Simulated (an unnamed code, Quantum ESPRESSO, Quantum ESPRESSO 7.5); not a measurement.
## Y(0001), 4 layers: capacitance across a vacuum gap

Wanted: the capacitance of Y(0001), 4 layers by the effective screening medium.

Main program and level: Quantum ESPRESSO 7.5; plane-wave DFT, PBEsol, GBRV ultrasoft pseudopotentials (geometry by the unnamed code with PAW datasets; geometry under PBE).

Experimental background.

“Anisotropic work function of elemental crystals” (2019, arxiv:1902.07811) quotes from earlier work for Y (polycrystalline sample, no single face): work function, loosely compared (polycrystalline sample, no single face) 3.1 eV.

## Step 1: Starting point

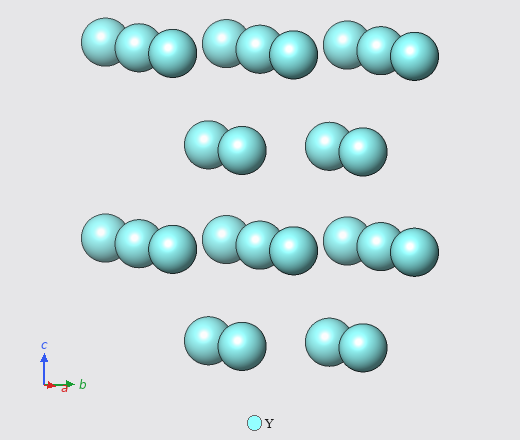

The cell as given, from the side, with the c axis up (yttrium light teal). 2×2×1 cells are drawn. Some periodic images of atoms are drawn too.

The cell holds 4 atoms: 4 Y. Its edges and angles: a = 3.650 Å, b = 3.650 Å, c = 23.601 Å, α = 90.0°, β = 90.0°, γ = 60.0°. It derives from Y. Vacuum lies along c.

Coordinates:

```
CELL_PARAMETERS angstrom
3.65000 0.00000 0.00000
1.82500 3.16099 0.00000
0.00000 0.00000 23.60122
ATOMIC_POSITIONS crystal
Y 0.66667 0.66667 0.31778
Y 0.00000 0.00000 0.43926
Y 0.66667 0.66667 0.56074
Y 0.00000 0.00000 0.68222
```

## Step 2: Geometry from the unnamed code

The geometry comes first, from a plane-wave PAW code, so that the later runs on this slab share one structure.

The input, input.yaml:

```yaml
crystal:
  lattice:
    - [3.65, 0.0, 0.0]
    - [1.825, 3.1609927238, 0.0]
    - [0.0, 0.0, 23.601225]
  atoms:
    - { symbol: "Y", position: [0.6666666667, 0.6666666667, 0.3177801152] }
    - { symbol: "Y", position: [0.0, 0.0, 0.4392600384] }
    - { symbol: "Y", position: [0.6666666667, 0.6666666667, 0.5607399616] }
    - { symbol: "Y", position: [0.0, 0.0, 0.6822198848] }
kpoints:
  mp_grid: { grid: [6, 6, 1] }
hamiltonian:
  xc: pbe
scf:
  occupations: { method: fermi_dirac, width: 0.1 }
  convergence: { dr2_threshold: 1.0e-08 }
efield:
  axis: 3
  dipole_correction: true
  ramp_position: 0.97
  ramp_width: 0.04
relax:
  f_tol: 0.01
  constraints: [{ sites: [0, 1] }]
output:
  write_potential: true
  write_density: true
  volumetric_format: npy
```

Started as:

```console
$ dft run input.yaml --threads 4 --pin off --max-ram 8192MiB --backend cpu --events-out ev --progress --plain --runs-dir out
```

Numbers of over 12 decimals in the logs are rounded to 6 here.

Log:

```text
Engine: dft, aarch64-unknown-linux-gnu
Pseudopotentials: kind: paw
Pseudopotential: Y, paw, valence charge 11, recommended cutoff 420 eV (normal), Y.paw
Functional definition: PBE
  parameter kappa = 0.804
  parameter beta = 0.066725
  exchange = pbe_x(kappa = kappa, mu = beta*pi^2/3)
  correlation = pbe_c(beta = beta)
Crystal: 4 atoms, lattice volume = 272.302 Å³
Basis set: ecut = 420 eV, 5239 PW (Γ), exchange–correlation on 50×50×320 points (8 copies of the dense FFT grid, shifted against one another)
Bands: 27, of which v1, the nominal top of the filled ones, is band 22 counted from 1 (21 counted from 0)
Symmetry: 6 space group operations
k-points: 7 of 36 (time reversal used)
Non-local potential: Y, projectors of the file, l = 0: 3, l = 1: 2, l = 2: 2, l = 3: 1
PAW form: soft (Blöchl's): semilocal exchange-correlation on the pseudo side does not see the compensation charge
PAW one-centre angular grid: Y, 590 points (default); XC on 64 Gauss nodes
Initial density: superposition of atomic densities (neutral atoms: chi_scale 0, normalization atom), corrected by the library's trained network
Initial wavefunctions: pseudopotential atomic-orbital guess
Functional: x = pbe(κ = 0.804, μ = 0.219515), c = pbe(β = 0.066725)
SCF iter   1: F=—  HF=-15393.390828 eV  |F-HF|=—  |Δ(HF+E_count)|=         —  Δρ=3.07e-3  dr2=5.91e-1  ethr=1.77e-3  p=-0.003 e·Å  D=-1.97e-3 V/Å  ΔV_dip=0.05 eV  dr2_dipole=2.37e-2  V_vac-E_F(+/−)=3.00/2.95 eV  ⟨swp⟩=5.9  Hψ=1722  notcnv=0
efield: sawtooth ramp at fractional position 0.9700 (set: `efield.ramp_position`, or a place that a band, a saddle search or an elastic batch's reference lends), width 0.0400; the density the first Hamiltonian is built on has a dipole p = -0.003 e·Å; the dipole correction subtracts the counter field D = -1.97e-3 V/Å, which shifts the + side's vacuum level by +0.05 eV against the − side's; the planar-averaged density in the ramp window peaks in size at 1.5e-4 e/Å³
automatic band count: the SCF goes on with 32 bands, as 27 were too few: the levels above may hold too much charge
preconditioner: auto → LDOS  [metal: Δε(μ)=0.043 eV  Ē_g=2.533 eV  σ=0.100 eV  W_gap=0.11  n_scr=32 (ndim 8)  ℏωp=7.8 eV  f_vac=0.431  D(μ)=9.65/eV (n_scr^D=84)  β→1.0]
SCF iter   2: F=—  HF=-15393.377058 eV  |F-HF|=—  |Δ(HF+E_count)|=   1.38e-2  Δρ=1.03e-3  dr2=6.13e-3  ethr=1.34e-3  p=-0.001 e·Å  D=-6.41e-4 V/Å  ΔV_dip=0.02 eV  dr2_dipole=1.04e-4  V_vac-E_F(+/−)=3.25/3.24 eV  ⟨swp⟩=1.4  Hψ=285  notcnv=0
SCF iter   3: F=—  HF=-15393.377013 eV  |F-HF|=—  |Δ(HF+E_count)|=   4.57e-5  Δρ=5.37e-4  dr2=6.32e-3  ethr=1.39e-5  p=-0.000 e·Å  D=-2.98e-4 V/Å  ΔV_dip=0.01 eV  dr2_dipole=3.52e-5  V_vac-E_F(+/−)=3.30/3.29 eV  ⟨swp⟩=2.0  Hψ=353  notcnv=0
SCF iter   4: F=—  HF=-15393.376771 eV  |F-HF|=—  |Δ(HF+E_count)|=   2.42e-4  Δρ=2.01e-4  dr2=2.99e-4  ethr=1.39e-5  p=-0.000 e·Å  D=-1.81e-4 V/Å  ΔV_dip=0.00 eV  dr2_dipole=8.29e-6  V_vac-E_F(+/−)=3.34/3.33 eV  ⟨swp⟩=1.9  Hψ=316  notcnv=0
SCF iter   5: F=—  HF=-15393.376734 eV  |F-HF|=—  |Δ(HF+E_count)|=   3.69e-5  Δρ=4.63e-5  dr2=2.17e-5  ethr=6.80e-7  p=-0.000 e·Å  D=-5.91e-5 V/Å  ΔV_dip=0.00 eV  dr2_dipole=1.53e-7  V_vac-E_F(+/−)=3.36/3.36 eV  ⟨swp⟩=2.1  Hψ=350  notcnv=0
SCF iter   6: F=—  HF=-15393.376739 eV  |F-HF|=—  |Δ(HF+E_count)|=   4.67e-6  Δρ=2.96e-5  dr2=5.96e-6  ethr=4.93e-8  p=-0.000 e·Å  D=-1.69e-5 V/Å  ΔV_dip=0.00 eV  dr2_dipole=1.19e-7  V_vac-E_F(+/−)=3.36/3.36 eV  ⟨swp⟩=2.0  Hψ=313  notcnv=0
SCF iter   7: F=—  HF=-15393.376802 eV  |F-HF|=—  |Δ(HF+E_count)|=   6.33e-5  Δρ=1.01e-5  dr2=1.62e-6  ethr=1.35e-8  p=-0.000 e·Å  D=-9.15e-7 V/Å  ΔV_dip=0.00 eV  dr2_dipole=1.45e-8  V_vac-E_F(+/−)=3.37/3.37 eV  ⟨swp⟩=2.0  Hψ=315  notcnv=0
SCF iter   8: F=—  HF=-15393.376802 eV  |F-HF|=—  |Δ(HF+E_count)|=   7.99e-8  Δρ=3.43e-6  dr2=4.90e-8  ethr=3.68e-9  p=0.000 e·Å  D=5.88e-6 V/Å  ΔV_dip=-0.00 eV  dr2_dipole=1.65e-10  V_vac-E_F(+/−)=3.37/3.37 eV  ⟨swp⟩=1.6  Hψ=253  notcnv=0
SCF iter   9: F=—  HF=-15393.376802 eV  |F-HF|=—  |Δ(HF+E_count)|=   3.77e-9  Δρ=1.11e-6  dr2=1.60e-8  ethr=2.27e-11  p=0.000 e·Å  D=9.02e-6 V/Å  ΔV_dip=-0.00 eV  dr2_dipole=2.49e-10  V_vac-E_F(+/−)=3.37/3.37 eV  ⟨swp⟩=8.7  Hψ=1328  notcnv=0
SCF iter  10: F=-15393.376802 eV  HF=-15393.376802 eV  |F-HF|=3.72e-9  |Δ(HF+E_count)|=   3.73e-9  Δρ=3.41e-7  dr2=3.23e-9  ethr=2.27e-11  p=0.000 e·Å  D=1.00e-5 V/Å  ΔV_dip=-0.00 eV  dr2_dipole=4.60e-11  V_vac-E_F(+/−)=3.37/3.37 eV  ⟨swp⟩=7.9  Hψ=1145  notcnv=0
SCF 1 converged in 10 iterations: F = -15393.376802 eV  dr2 = 3.23e-9
  greatest PAW one-centre occupation: 0.994 electrons in one spin orbital (limit 2), on the Y atom at site 0 (counted from 0), in its partial waves of l = 0
relax step   1: F+E_penalty+E_count = -15393.37680200 eV  Δ(F+E_penalty+E_count) = +0.000e0 eV  max|allowed force component| = 2.193e-1 eV/Å  Δτ_max = 0.0000 Å  (10 SCF iters, accepted)
Bands: 32, of which v1, the nominal top of the filled ones, is band 22 counted from 1 (21 counted from 0)
Initial density: handed on by an earlier stage of this run
Initial wavefunctions: those handed on with the density
iter 1 solved again at ethr=9.09e-4 eV; its pass at ethr=3.10e-3 eV (dr2=4.00e-1 eV) is discarded
SCF iter   1: F=—  HF=-15393.404017 eV  |F-HF|=—  |Δ(HF+E_count)|=         —  Δρ=2.94e-3  dr2=4.59e-1  ethr=9.09e-4  p=0.000 e·Å  D=9.84e-6 V/Å  ΔV_dip=-0.00 eV  dr2_dipole=1.05e-1  V_vac-E_F(+/−)=3.39/3.39 eV  ⟨swp⟩=1.0  Hψ=712  notcnv=0
efield: sawtooth ramp at fractional position 0.9700 (set: `efield.ramp_position`, or a place that a band, a saddle search or an elastic batch's reference lends), width 0.0400; the density the first Hamiltonian is built on has a dipole p = 0.000 e·Å; the dipole correction subtracts the counter field D = 9.84e-6 V/Å, which shifts the + side's vacuum level by -0.00 eV against the − side's; the planar-averaged density in the ramp window peaks in size at 8.0e-6 e/Å³
eigensolver tolerance schedule calibrated: the retry pair's looser diagonalisation under-reported the residual by θ = 0.13 (0.24/decade); ethr = c·dr2/N_el runs at the constant in force after the calibration composes with the one it found (an armed cap, an earlier calibration), c = 1.7e-2
preconditioner: auto → LDOS  [metal: Δε(μ)=0.046 eV  Ē_g=2.574 eV  σ=0.100 eV  W_gap=0.11  n_scr=32 (ndim 8)  ℏωp=7.8 eV  f_vac=0.435  D(μ)=8.64/eV (n_scr^D=82)  β→1.0]
SCF iter   2: F=—  HF=-15393.388585 eV  |F-HF|=—  |Δ(HF+E_count)|=   1.54e-2  Δρ=1.27e-3  dr2=2.51e-2  ethr=1.80e-4  p=0.003 e·Å  D=1.89e-3 V/Å  ΔV_dip=-0.04 eV  dr2_dipole=2.24e-3  V_vac-E_F(+/−)=3.32/3.36 eV  ⟨swp⟩=2.1  Hψ=322  notcnv=0
SCF iter   3: F=—  HF=-15393.386833 eV  |F-HF|=—  |Δ(HF+E_count)|=   1.75e-3  Δρ=5.62e-4  dr2=5.97e-3  ethr=9.84e-6  p=0.001 e·Å  D=6.49e-4 V/Å  ΔV_dip=-0.02 eV  dr2_dipole=1.24e-4  V_vac-E_F(+/−)=3.35/3.37 eV  ⟨swp⟩=2.0  Hψ=372  notcnv=0
SCF iter   4: F=—  HF=-15393.386367 eV  |F-HF|=—  |Δ(HF+E_count)|=   4.65e-4  Δρ=1.71e-4  dr2=6.17e-4  ethr=2.34e-6  p=0.001 e·Å  D=7.27e-4 V/Å  ΔV_dip=-0.02 eV  dr2_dipole=3.29e-5  V_vac-E_F(+/−)=3.35/3.36 eV  ⟨swp⟩=2.0  Hψ=342  notcnv=0
SCF iter   5: F=—  HF=-15393.386361 eV  |F-HF|=—  |Δ(HF+E_count)|=   6.15e-6  Δρ=6.64e-5  dr2=4.66e-5  ethr=2.42e-7  p=0.001 e·Å  D=7.26e-4 V/Å  ΔV_dip=-0.02 eV  dr2_dipole=6.02e-8  V_vac-E_F(+/−)=3.35/3.36 eV  ⟨swp⟩=2.0  Hψ=246  notcnv=0
SCF iter   6: F=—  HF=-15393.386426 eV  |F-HF|=—  |Δ(HF+E_count)|=   6.52e-5  Δρ=1.85e-5  dr2=3.52e-6  ethr=1.83e-8  p=0.001 e·Å  D=6.44e-4 V/Å  ΔV_dip=-0.02 eV  dr2_dipole=5.33e-7  V_vac-E_F(+/−)=3.35/3.36 eV  ⟨swp⟩=2.1  Hψ=356  notcnv=0
SCF iter   7: F=—  HF=-15393.386426 eV  |F-HF|=—  |Δ(HF+E_count)|=   2.76e-7  Δρ=5.62e-6  dr2=2.25e-7  ethr=1.38e-9  p=0.001 e·Å  D=6.24e-4 V/Å  ΔV_dip=-0.01 eV  dr2_dipole=1.22e-8  V_vac-E_F(+/−)=3.35/3.37 eV  ⟨swp⟩=2.0  Hψ=365  notcnv=0
SCF iter   8: F=—  HF=-15393.386426 eV  |F-HF|=—  |Δ(HF+E_count)|=   5.30e-8  Δρ=1.73e-6  dr2=6.48e-8  ethr=8.81e-11  p=0.001 e·Å  D=5.98e-4 V/Å  ΔV_dip=-0.01 eV  dr2_dipole=3.06e-8  V_vac-E_F(+/−)=3.35/3.37 eV  ⟨swp⟩=2.0  Hψ=373  notcnv=0
SCF iter   9: F=-15393.386426 eV  HF=-15393.386426 eV  |F-HF|=5.18e-10  |Δ(HF+E_count)|=   2.96e-9  Δρ=6.25e-7  dr2=3.38e-9  ethr=3.92e-12  p=0.001 e·Å  D=5.89e-4 V/Å  ΔV_dip=-0.01 eV  dr2_dipole=1.45e-11  V_vac-E_F(+/−)=3.35/3.37 eV  ⟨swp⟩=6.6  Hψ=1360  notcnv=0
SCF 2 converged in 9 iterations: F = -15393.386426 eV  dr2 = 3.38e-9
  greatest PAW one-centre occupation: 0.994 electrons in one spin orbital (limit 2), on the Y atom at site 3 (counted from 0), in its partial waves of l = 0
relax step   2: F+E_penalty+E_count = -15393.38642605 eV  Δ(F+E_penalty+E_count) = -9.624e-3 eV  max|allowed force component| = 1.083e-2 eV/Å  Δτ_max = 0.0685 Å  (9 SCF iters, accepted)
SCF iter   1: F=—  HF=-15393.386423 eV  |F-HF|=—  |Δ(HF+E_count)|=         —  Δρ=1.54e-4  dr2=2.01e-3  ethr=2.79e-5  p=0.001 e·Å  D=5.89e-4 V/Å  ΔV_dip=-0.01 eV  dr2_dipole=7.26e-4  V_vac-E_F(+/−)=3.35/3.37 eV  ⟨swp⟩=1.1  Hψ=342  notcnv=0
efield: sawtooth ramp at fractional position 0.9700 (set: `efield.ramp_position`, or a place that a band, a saddle search or an elastic batch's reference lends), width 0.0400; the density the first Hamiltonian is built on has a dipole p = 0.001 e·Å; the dipole correction subtracts the counter field D = 5.89e-4 V/Å, which shifts the + side's vacuum level by -0.01 eV against the − side's; the planar-averaged density in the ramp window peaks in size at 7.1e-6 e/Å³
preconditioner: auto → LDOS  [metal: Δε(μ)=0.043 eV  Ē_g=2.564 eV  σ=0.100 eV  W_gap=0.11  n_scr=32 (ndim 8)  ℏωp=7.8 eV  f_vac=0.435  D(μ)=8.92/eV (n_scr^D=84)  β→1.0]
SCF iter   2: F=—  HF=-15393.386377 eV  |F-HF|=—  |Δ(HF+E_count)|=   4.66e-5  Δρ=5.17e-5  dr2=2.73e-5  ethr=4.58e-6  p=0.001 e·Å  D=6.41e-4 V/Å  ΔV_dip=-0.02 eV  dr2_dipole=2.40e-6  V_vac-E_F(+/−)=3.35/3.37 eV  ⟨swp⟩=1.0  Hψ=280  notcnv=0
SCF iter   3: F=—  HF=-15393.386379 eV  |F-HF|=—  |Δ(HF+E_count)|=   1.95e-6  Δρ=2.94e-5  dr2=1.87e-5  ethr=6.20e-8  p=0.001 e·Å  D=6.24e-4 V/Å  ΔV_dip=-0.01 eV  dr2_dipole=7.93e-8  V_vac-E_F(+/−)=3.35/3.37 eV  ⟨swp⟩=2.0  Hψ=302  notcnv=0
SCF iter   4: F=—  HF=-15393.386373 eV  |F-HF|=—  |Δ(HF+E_count)|=   5.78e-6  Δρ=9.06e-6  dr2=1.03e-6  ethr=4.24e-8  p=0.001 e·Å  D=6.06e-4 V/Å  ΔV_dip=-0.01 eV  dr2_dipole=1.34e-8  V_vac-E_F(+/−)=3.35/3.37 eV  ⟨swp⟩=1.9  Hψ=272  notcnv=0
SCF iter   5: F=—  HF=-15393.386442 eV  |F-HF|=—  |Δ(HF+E_count)|=   6.96e-5  Δρ=3.06e-6  dr2=8.21e-8  ethr=2.34e-9  p=0.001 e·Å  D=5.86e-4 V/Å  ΔV_dip=-0.01 eV  dr2_dipole=4.49e-9  V_vac-E_F(+/−)=3.35/3.37 eV  ⟨swp⟩=2.6  Hψ=320  notcnv=0
SCF iter   6: F=-15393.386442 eV  HF=-15393.386442 eV  |F-HF|=6.40e-9  |Δ(HF+E_count)|=   4.73e-9  Δρ=7.80e-7  dr2=8.86e-9  ethr=2.27e-11  p=0.001 e·Å  D=5.76e-4 V/Å  ΔV_dip=-0.01 eV  dr2_dipole=6.21e-10  V_vac-E_F(+/−)=3.35/3.37 eV  ⟨swp⟩=8.7  Hψ=1324  notcnv=0
SCF 3 converged in 6 iterations: F = -15393.386442 eV  dr2 = 8.86e-9
relax step   3: F+E_penalty+E_count = -15393.38644237 eV  Δ(F+E_penalty+E_count) = -1.632e-5 eV  max|allowed force component| = 7.970e-4 eV/Å  Δτ_max = 0.0037 Å  (6 SCF iters, accepted)
NSCF: frozen V_eff on 7 k-points
the band table was solved once a step of the walk had ended and its energy, with any forces and stress, was formed, with the checks that follow a solve (1048 applications of the Hamiltonian). They found nothing against the state; the energy, forces and stress were not computed again (output.eigenvalues in the input reference)
WARN: The output density's exchange-correlation potential varies sharply where the density is thin. Do not read a vacuum level from v_tot or v_xc, or from such a field of the output density. On a cell that repeats whose density bears no net charge and no dipole along the vacuum's axis use v_es (v_loc + v_h of the components); under efield.dipole_correction with no amplitude use v_es + v_field, which holds any externa [...]
SCF converged after 6 iterations
Free energy (F): -15393.386442 eV
Harris-Foulkes:  -15393.386442 eV  (|F-HF|=6.40e-9)
Internal energy: -15393.093588 eV  (E = F + TS)
E sigma→0 (E₀):  -15393.240015 eV
Entropy (-TS):   -0.292854 eV (-73.214 meV/atom)
Fermi energy:    2.933786 eV
Dipole field:    D = 0.000547 V/Å  (p = 0.000824 e·Å, saw-weighted, corrected)
Work function:   Φ+ = 3.3522 eV   Φ− = 3.3652 eV
Levels:          The Fermi level and band energies are counted from a zero that moves with the ramp; work functions are not
--- Per-component energies (eV) ---
  E_band       = -774.793761
  E_kinetic    = 1215.096032
  E_local      = -19082.687198  (includes V_loc(G=0)·N_el)
  E_nonlocal   = 200.881003
  E_hartree    = 8947.984019
  E_xc         = -689.371685
  E_vxc        = -790.952165  (∫ρ·V_xc dr)
  E_paw        = -11301.413741  (= ΣΔE_a)
  E_vpaw       = -213.086401  (= ΣTr[D̂ρ^β])
  E_aug_tail   = 0.000013  (compensation charges beyond the density's cutoff)
  E_efield     = 0.000000  (sawtooth field / dipole correction)
  E_vefield    = -0.005423  (∫n·V_field dr)
  E_ewald      = 5316.417968
  E_smearing   = -0.292854  (= −TS)
  E_closure    = 0.000000  (closes the sum)
  Σ components = -15393.386442   (vs F -15393.386442, Δ=0.00e0)
--- Forces (eV/Å), atoms counted from 1 ---
  atom   1  Y      0.00000000     0.00000000     0.18540030
  atom   2  Y      0.00000000    -0.00000000    -0.18577826
  atom   3  Y     -0.00000000     0.00000000     0.00079700
  atom   4  Y      0.00000000    -0.00000000    -0.00042799
  max |Σ_I F_I| component: 8.96e-6 eV/Å
--- Band table (eV; the first three rows and the last of 7) ---
  k-point 0: bands = [... 18 lower, 0.0572, 0.8684, 3.0840, 3.1160, 3.6886, 4.1085, 4.4564, 4.4564, ... 6 higher]
  k-point 1: bands = [... 18 lower, 0.5696, 1.3806, 3.0179, 3.1591, 3.2467, 3.8130, 3.8672, 4.0301, ... 6 higher]
  k-point 2: bands = [... 18 lower, 1.4546, 2.0211, 2.5637, 2.7493, 2.9386, 3.2749, 3.3449, 4.0349, ... 6 higher]
  k-point 6: bands = [... 18 lower, 2.3610, 2.4339, 2.5373, 2.8467, 2.8476, 3.3656, 3.3808, 3.4255, ... 6 higher]
--- Relaxed structure (3 steps of the walk, 3 accepted, 0 SCFs on fresh bases) ---
  F+E_penalty+E_count = -15393.38644237 eV   max|allowed force component| = 7.970e-4 eV/Å
  atoms:
    - { symbol: Y, position: [0.666667, 0.666667, 0.3177801152] }
    - { symbol: Y, position: [0.0, 0.0, 0.439260] }
    - { symbol: Y, position: [0.666667, 0.666667, 0.561849] }
    - { symbol: Y, position: [0, 0, 0.679273] }
```

Wall time 3.7 s (4 threads of Arm Neoverse V2, shared host); peak memory 0.51 GiB; 13 s of CPU time.

Relaxation path:

```
step  energy less that of the first step (eV)  largest force component (eV/Å)
   1                                   0.0000                          0.2193
   2                                  -0.0096                          0.0108
   3                                  -0.0096                          0.0008
```

Forces are held to the 6 operations that the run works with; a distortion that breaks them can't arise in this run.

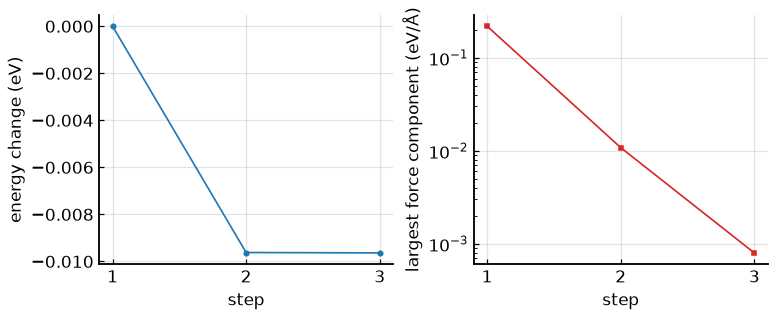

Energy and largest force along the relaxation.

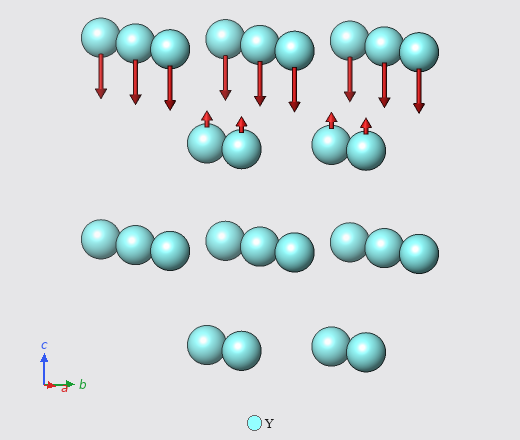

Displacements in the relaxation, exaggerated; the longest in the cell stands for 0.07 Å. 2×2×1 cells are drawn. Some periodic images of atoms are drawn too.

The atoms that moved most (Å):

```
atom     dx     dy      dz  length
  Y4  0.000  0.000  -0.070   0.070
  Y3  0.000  0.000   0.026   0.026
```

The relaxation lowers the energy by 2 meV an atom. Held were the atoms numbered 1 and 2; the forces quoted are those on the free ones.

Numbers from this step:

```
free energy                     : -15393.3864 eV
energy at zero smearing         : -15393.2400 eV
smearing term TS                : 0.2929 eV
Fermi energy                    : 2.934 eV
symmetry operations             : 6
work function of the upper face : 3.352 eV
work function of the lower face : 3.365 eV
dipole along the normal         : 8.24e-4 e·Å
```

(Continued in part 2 of 5.)

[Logs are printed without paths, hosts, clocks, repeated set-up lines and the standing remarks that a program may print on its own settings, such as how far it seeks lower states.]

[Hosts, paths, dates, database ids (printed as entryN), source tags and the programs' standing remarks are cut or masked in the printed files.]

[Maps of the electrostatic potential energy from the unnamed code leave out the sawtooth potential of an applied field or a dipole correction, so their vacuum need not be flat; planar profiles and work functions include it.]
